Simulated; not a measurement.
# AlPO4 (P3_121): P_i (6-fold void), q = +2, part 2 of 2

How does the lattice of AlPO4 (P3_121) respond to P_i (6-fold void) at charge +2, and which states lie at the filling edge? The model is a cell of 72 host atoms with 1 P put in.

Plane-wave PAW DFT, PBEsol; relaxation and single points of a defect supercell at fixed charge in a uniform background.

So far: Starting point; Relaxing the atoms, PBEsol.

### 2. Relaxing the atoms, PBEsol (continued)

Level of this step: plane-wave PAW DFT, PBEsol; relaxation of all atoms of a defect supercell at fixed charge in a uniform background.

Step by step:

```
step  energy less that of the first step (eV)  largest force component (eV/Å)
   1                                   0.0000                          6.1282
   2                                  -2.5028                          3.9268
   3                                  -4.4918                          0.9801
   4                                  -4.8645                          1.2258
   5                                  -5.2059                          0.4538
   6                                  -5.4247                          0.4043
   7                                  -5.5698                          0.6076
   8                                  -5.6210                          0.5172
   9                                  -5.6994                          0.2994
  10                                  -5.6633                          0.5351
  11                                  -5.7333                          0.1636
  12                                  -5.7383                          0.1103
  13                                  -5.7094                          0.5645
  14                                  -5.7457                          0.0449
  15                                  -5.7474                          0.0449
  16                                  -5.7479                          0.0179
```

Relaxation steps 10, 13 were tried and not accepted.

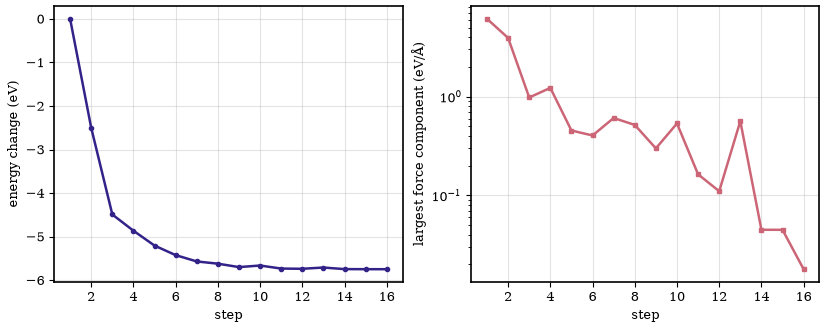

Energy and largest force along the relaxation.

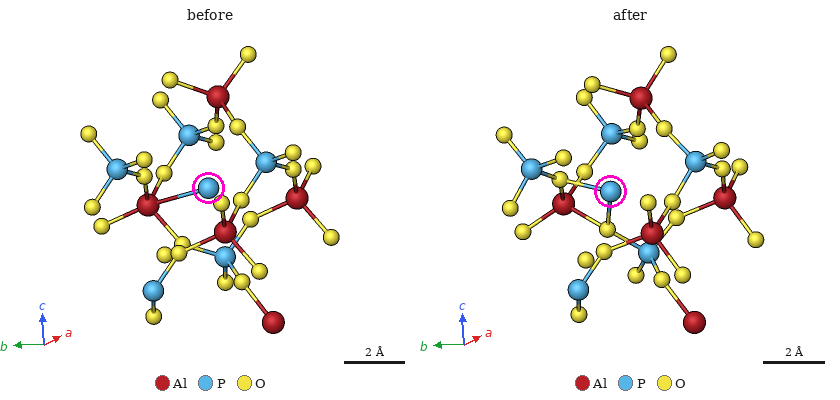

Before and after: the atoms that start within 5 Å of the centre. P73, which moves most, is ringed if it is among them. Bonds to atoms that aren't drawn are left out.

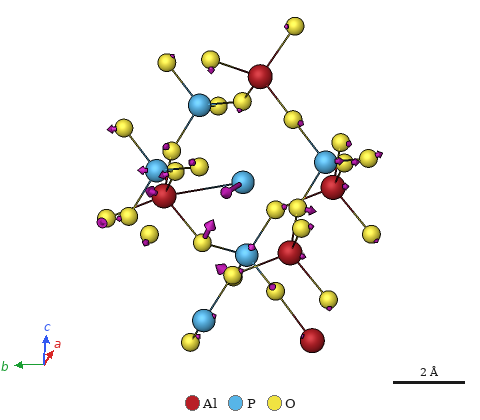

Displacements in the relaxation from the typed sites near the centre, exaggerated, the mean shift taken out; the longest in the cell stands for 1.10 Å. Bonds to atoms that aren't drawn are left out.

The atoms that moved most (Å, from the sites as typed, ahead of the random displacement, the mean shift of all atoms taken out):

```
atom      dx      dy      dz  length
 P73  -1.084   0.166   0.130   1.104
 O12  -0.134  -0.207   0.571   0.622
 O14  -0.284   0.282   0.303   0.502
 Al3   0.178   0.352  -0.024   0.395
 O17   0.210   0.155  -0.244   0.357
 O36   0.077   0.263   0.131   0.304
 O69   0.098  -0.270  -0.056   0.293
 O32  -0.113   0.041  -0.251   0.278
```

The largest force component ends at 0.0179 eV/Å, within the tolerance of 0.02 eV/Å. The energy fell by 5.75 eV, counted from the randomly displaced start.

Neighbours of P73 at the end:

```
atom  distance (Å)
  O7         1.808
 O12         1.830
 O69         2.339
 O47         2.675
 Al3         2.712
 O34         2.791
 O71         2.820
  P5         2.857
```

### 3. Levels and charges at this geometry

The relaxed structure is kept and the sampling changed to a 2×2×2 shifted mesh. This run also reports how far each state near the gap is spread, and the spin density at the nuclei.

The sampling is now a 2×2×2 shifted mesh.

Input file qp2_M1.point/input.yaml:

```yaml
crystal:
  checkpoint: "../qp2_M1.relax.run"
  host: checkpoint
total_charge: 2
basis:
  ecutwfc: 420
  xc_grid: 2
hamiltonian:
  xc: pbesol
kpoints:
  mp_grid: { grid: [2, 2, 2], shift: [0.5, 0.5, 0.5] }
magnetization:
  spin_polarized: true
  initial_magnetization: 1
  spin_locking: { lock_magnetization: hard }
scf:
  occupations: { method: fermi_dirac, width: 0.01 }
  max_iter: 100
output:
  forces: true
  eigenvalues: true
  charged_corrections:
    epsilon: [2.41, 2.41, 2.45]
    static_epsilon: 4.71
    defect_position: [0.166121, 0.012299, 0.062707]
  eigenstates: { localisation: true }
  populations: true
  efg: {}
  band_densities: [{ bands: [v1, v1] }, { bands: [c1, c1] }]
  write_density: true
  write_potential: true
  volumetric_format: npy
checkpoint:
  read: "../qp2_M1.relax.run"
  write: "../qp2_M1.point.run"
  compress: false
  write_wavefunctions: false
  write_every: 100000
```

Started as:

```bash
dft run input.yaml --threads 4 --pin off --max-ram 7536MiB --backend cpu --events-out ev --progress --plain --runs-dir out
```

Numbers of over 12 decimals in the logs are rounded to 6 here.

Output:

```text
[...]
crystal.checkpoint: the structure is that of <dir>, a `relax` run, at its step 16: its result, under pbesol at a charge of 2 e; 73 atoms read, 0 with a starting moment; crystal.structure_sha256 for this input is
[...]
Crystal: 73 atoms, lattice volume = 946.487 Å³
Basis set: ecut = 420 eV, 18493 PW (Γ), exchange–correlation on 144×144×150 points (8 copies of the dense FFT grid, shifted against one another)
Bands: 267, of which v1, the nominal top of the filled ones, is band 194 counted from 1 (193 counted from 0)
Symmetry: 1 space group operations
[...]
k-points: 4 of 8 (time reversal used)
[...]
Stability of the state it starts from, as read at its close in the collinear treatment: not read negative (Ritz values of 1 − χ₀K, real part plus size of imaginary part, from 1.0 to 1.3, by its mixing steps under no symmetry); [...]
Starting moments: Σ|m| = 1 μB on 73 of 73 sites; this step starts from the density that it was given
[...]
iter 1 solved again at ethr=7.39e-8 eV; its pass at ethr=3.10e-3 eV (dr2=2.86e-4 eV) is discarded
[...]
SCF iter   5: F=-42910.955356 eV  HF=-42910.955356 eV  |F-HF|=1.86e-8  |Δ(HF+E_count)|=   7.01e-8  Δρ=1.14e-6 (↑1.13e-6 ↓1.14e-6)  dr2=4.21e-8  dr2_m=7.82e-11  M=1.000 μB ∫|m|=1.067 μB  ethr=2.58e-11  ⟨swp⟩=14.1  Hψ=13876  notcnv=0
SCF 1 converged in 5 iterations: F = -42910.955356 eV  dr2 = 4.21e-8
[...]
SCF converged after 5 iterations
Magnetization: 1.0000 μB (194.0000 up, 193.0000 down)
Absolute magnetization: 1.0701 μB (∫|ρ↑−ρ↓|, with the PAW one-centre terms)
[...]
Per-site moments (μB) at R_I (Å): [(-0.00016978, 0.716306), (2.2454700241502544e-6, 0.716519), (-1.3360492456831853e-7, 0.692871), [... 70 left out ...]
Free energy (F): -42910.955356 eV
[...]
Internal energy: -42910.955356 eV  (E = F + TS)
E sigma→0 (E₀):  -42910.955356 eV
Fermi energy:    4.701883 (↑ 5.345261, ↓ 3.863454) eV
[...]
--- Forces (eV/Å), atoms counted from 1 ---
  atom   1  Al    -0.00456106     0.00167069    -0.00333104
  atom   2  Al    -0.00401685    -0.00492902     0.01006256
  atom   3  Al     0.00039155    -0.00028389    -0.00169311
  atom   4  P     -0.01019090    -0.01292668    -0.00955408
  [... 2 atoms left out ...]
  atom   7  O      0.00310764     0.00369477     0.00041823
  [... 3 atoms left out ...]
  atom  11  O      0.00840165     0.00690747     0.00574859
  atom  12  O      0.00070317    -0.00498957    -0.00650065
  [... 10 atoms left out ...]
  atom  23  P      0.00239332    -0.02090902     0.00186002
  [... 10 atoms left out ...]
  atom  34  O     -0.00153045    -0.00185922     0.00643851
  atom  35  O      0.00856836     0.00997427    -0.00020059
  [... 33 atoms left out ...]
  atom  69  O      0.00245661     0.01091350     0.00408636
  [... 3 atoms left out ...]
  atom  73  P     -0.01174055     0.01182287    -0.00786613
  max |Σ_I F_I| component: 9.97e-5 eV/Å
--- PAW observables at the nuclei: V_zz in 10²¹ V/m², potentials from the cell's mean, atoms counted from 1 ---
  [... 4 lines on atoms farther from the defect left out ...]
  atom   3  Al V_zz =    -5.736166   η = 0.6039   by run symmetry: allowed
            electrostatic potential = -1224.320260 V   contact ρ = 10037.878217 e/Å³   contact ρ_s (e/Å³): all electrons -0.002387, valence -0.002119
  atom   4  P  V_zz =    +6.443645   η = 0.0484   by run symmetry: allowed
[...]
atom   7  O  V_zz =   -10.722757   η = 0.7105   by run symmetry: allowed
[...]
atom  11  O  V_zz =   +10.237013   η = 0.0594   by run symmetry: allowed
[...]
atom  12  O  V_zz =   -11.285686   η = 0.7664   by run symmetry: allowed
[...]
atom  23  P  V_zz =    -2.070527   η = 0.9816   by run symmetry: allowed
[...]
atom  34  O  V_zz =   +10.421871   η = 0.0435   by run symmetry: allowed
[...]
atom  35  O  V_zz =   +10.313403   η = 0.0788   by run symmetry: allowed
[...]
atom  69  O  V_zz =    +9.773596   η = 0.4426   by run symmetry: allowed
[...]
atom  73  P  V_zz =   -18.606664   η = 0.4347   by run symmetry: allowed
[...]
--- Charged-cell corrections in eV (Makov–Payne, q = +2.000 e, ε = [2.410, 2.410, 2.450] of the electrons, 4.710 with the ions) ---
[...]
E_corr1          = +3.429954  (monopole, q²α_M/2ε̄L, of the cell on which ε is isotropic)
  F Makov-Payne    = n/a  (the rows are of the electrons' constant alone; dft place-levels tells what screens the charge)
[...]
--- Band table (eV; the first three rows and the last of 8) ---
[...]
[... further k-points left out ...]
--- Löwdin populations: 73 sites ---
  site symbol       q [e]    m [muB]
     0     Al      1.6266     0.0009
     1     Al      1.5963     0.0001
     2     Al      1.5904    -0.0002
     3      P      2.7857     0.0012
  [... 2 atoms left out ...]
     6      O      6.6602     0.0330
  [... 3 atoms left out ...]
    10      O      6.7722     0.0168
    11      O      6.6432     0.0380
  [... 10 atoms left out ...]
    22      P      2.7777     0.0009
  [... 10 atoms left out ...]
    33      O      6.7681     0.0243
    34      O      6.7587     0.0011
  [... 33 atoms left out ...]
    68      O      6.7526    -0.0009
  [... 3 atoms left out ...]
    72      P      4.0858     0.8062
  spilling = 0.014487 (of n_electrons = 387.000000)
--- Band densities, each state counted as filled ---
  window                                       electrons  max residual (eV)  cut levels
  bands: [v1, v1]                    1.000000 + 1.000000             1.2e-4           0
  bands: [c1, c1]                    1.000000 + 1.000000             3.8e-4           0
```

Wall time 2.3 min (4 threads of Arm Neoverse V2, shared host); peak memory 5 GiB; 8.9 min of CPU time.

Under PBEsol at a 2×2×2 shifted mesh the largest force component on this structure is 0.02 eV/Å.

States next to the filling edge at the first k-point, on the run's own zero (eigenstates.tsv). The participation number counts the atoms that a state is spread over, of 73; bands count from 0.

```
spin  band  energy (eV)  occupation  participation  largest share on  share
down   187        2.237        1.00           25.0                O8   0.09
down   188        2.270        1.00           20.0               O71   0.09
down   189        2.309        1.00           22.2               O64   0.09
down   190        2.360        1.00           20.6               O54   0.10
down   191        2.375        1.00           16.8               O72   0.15
down   192        2.403        1.00           16.6               O18   0.11
down   193        5.308        0.00            2.5               P73   0.63
down   194        6.888        0.00            3.2               P73   0.54
down   195        8.011        0.00            9.4               P73   0.27
down   196        8.778        0.00           41.5               P73   0.09
down   197        9.241        0.00           29.8               Al3   0.12
  up   188        2.262        1.00           19.9               O44   0.10
  up   189        2.306        1.00           21.6               O64   0.09
  up   190        2.357        1.00           20.1               O54   0.11
  up   191        2.371        1.00           17.2               O72   0.15
  up   192        2.401        1.00           16.6               O18   0.11
  up   193        4.099        1.00            2.7               P73   0.59
  up   194        6.598        0.00            3.1               P73   0.54
  up   195        7.732        0.00            6.4               P73   0.34
  up   196        8.703        0.00           41.6               Al3   0.08
  up   197        9.207        0.00           30.8               Al3   0.12
  up   198        9.372        0.00           51.6                P5   0.04
```

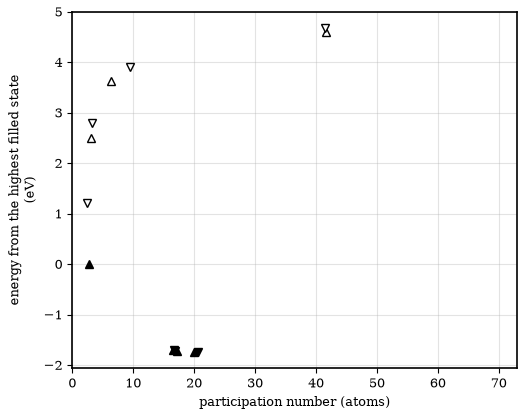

States next to the filling edge at the first k-point: energy against spread. Filled marks are occupied, open marks empty; triangles up and down are the spins.

Under PBEsol at the first k-point of a 2×2×2 shifted mesh, the highest filled state is spin up, spread over 3 of 73 atoms, and the lowest empty one, 1.21 eV above it, is spin down, spread over 2 of 73 atoms.

Valence electrons by atom (Löwdin), nearest atoms first, with the excess over far atoms of the same element, which can also hold differences between inequivalent host sites (the log counts sites from 0):

```
atom  distance from the centre (Å)  electrons  excess
 P73                          1.10      4.086   1.321
 O12                          1.64      6.643  -0.137
 O35                          2.25      6.759  -0.022
 O11                          2.38      6.772  -0.008
  O7                          2.40      6.660  -0.120
 O69                          2.42      6.753  -0.028
  P4                          2.46      2.786   0.021
 Al3                          2.65      1.590   0.000
```

The largest moments in the atoms' spheres: P73 0.23, O12 0.04, O71 0.03, O7 0.03, O34 0.02, O11 0.02 μB.

Contact couplings A = (2/3) μ0 ge μB gN μN ρs / (2S h), for each element's most abundant magnetic isotope:

```
atom  isotope  distance from the centre (Å)  contact spin density (e/Å³)  A (MHz)
 O71      17O                          3.65                        0.588    -52.8
  P5      31P                          3.76                       0.0736     19.8
 P40      31P                          4.89                       0.0657     17.6
 O11      17O                          2.38                        0.145    -13.0
 O34      17O                          2.65                        0.105     -9.5
 O47      17O                          3.67                       0.0799     -7.2
 P23      31P                          2.85                       0.0196      5.3
  O7      17O                          2.40                       0.0447     -4.0
 O63      17O                          5.88                       0.0263     -2.4
 O12      17O                          1.64                       0.0236     -2.1
```

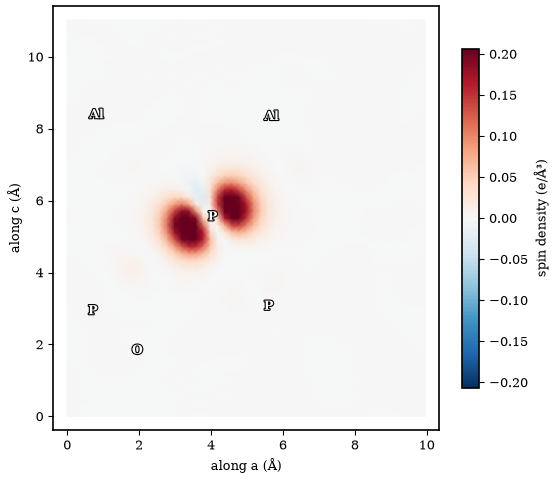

Spin density in the ac plane at fractional y = 0.012, through the centre, with atoms of Al and P and O within 0.45 Å of it.

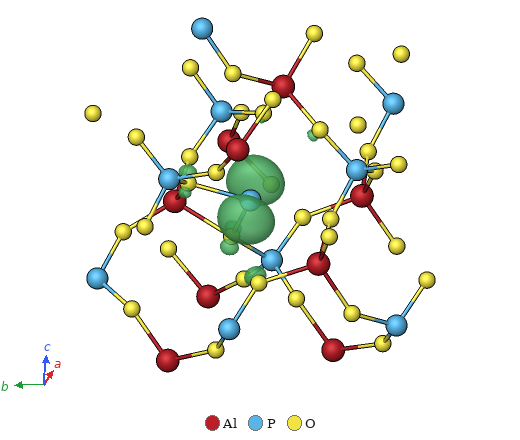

Surface of spin density = 0.071 e/Å³, which holds about 50 % of the integral of its size. Atoms within 5.5 Å of the centre are drawn. Bonds to atoms that aren't drawn are left out.

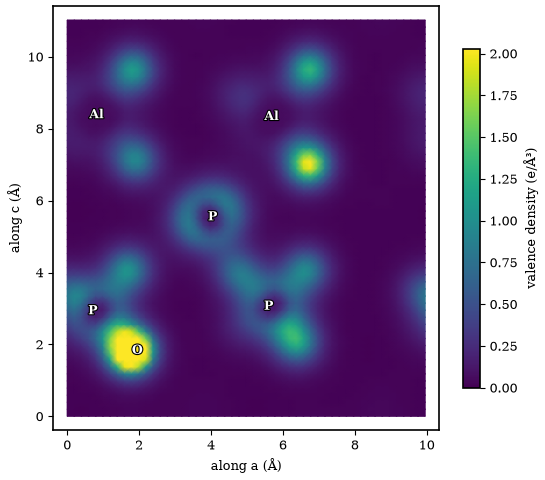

Valence density in the ac plane at fractional y = 0.012, through the centre, with atoms of Al and P and O within 0.45 Å of it. It is the smooth field of the valence electrons, not physical close to the nuclei.

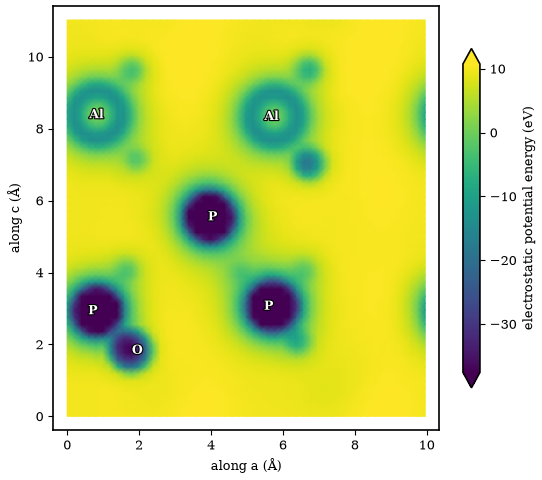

Electrostatic potential energy in the ac plane at fractional y = 0.012, through the centre, with atoms of Al and P and O within 0.45 Å of it. With pseudopotentials it is smooth inside the atoms' cores, unlike the true potential.

### 4. What came out

```
charge                                                                 : +2
total moment                                                           : 1.00 μB, locked in the input
energy gained in the first finished relaxation of this state as set up : 5.75 eV, from the start as set up
largest displacement from the places given at the start                : 1.10 Å
neighbours of P73                                                      : O 1.81, O 1.83, O 2.34, O 2.67, Al 2.71, O 2.79, O 2.82 Å
highest filled state at the first k-point                              : spin up, spread over 3 of 73 atoms
lowest empty state at the first k-point                                : 1.21 eV above it, spin down, spread over 2 of 73 atoms
largest contact hyperfine coupling                                     : -53 MHz (17O, O71)
```

What this shows: At charge +2 the cell relaxes by 5.75 eV from its start (a figure that depends in part on that start) in its first finished relaxation; after the last one (PBEsol) atoms stand up to 1.10 Å from the places given at the start; at the first k-point the highest filled state is spread over 3 of 73 atoms and the lowest empty one lies 1.21 eV above it. The energy fell by 5.748 eV from the randomly displaced start; against the sites as typed, P73 ends farthest off, by 1.10 Å, once the mean shift is taken out. P73 ends 1.10 Å from where it was put, so the defect's name tells the start alone. Atoms in the farther half of the cell moved by 0.12 Å (median): the host may distort by itself, the coarse k-points may move its atoms, or the cell is too small for the defect's strain, so these moves and energies may not be those of an isolated defect. Limits: PBEsol makes the gap too small and tends to spread out bound carriers.

[Logs are printed without paths, hosts, clocks, repeated set-up lines and the standing remarks that a program may print on its own settings, such as how far it seeks lower states.]

[Hosts, paths, dates, database ids (printed as entryN), source tags and the programs' standing remarks are cut or masked in the printed files.]

[A defect's name tells the site on which it was built; relaxed atoms can leave that site.]

[For some hosts the program warned that the k-mesh of the response run may be too coarse for force constants and the static dielectric constant; such warnings are not shown here.]
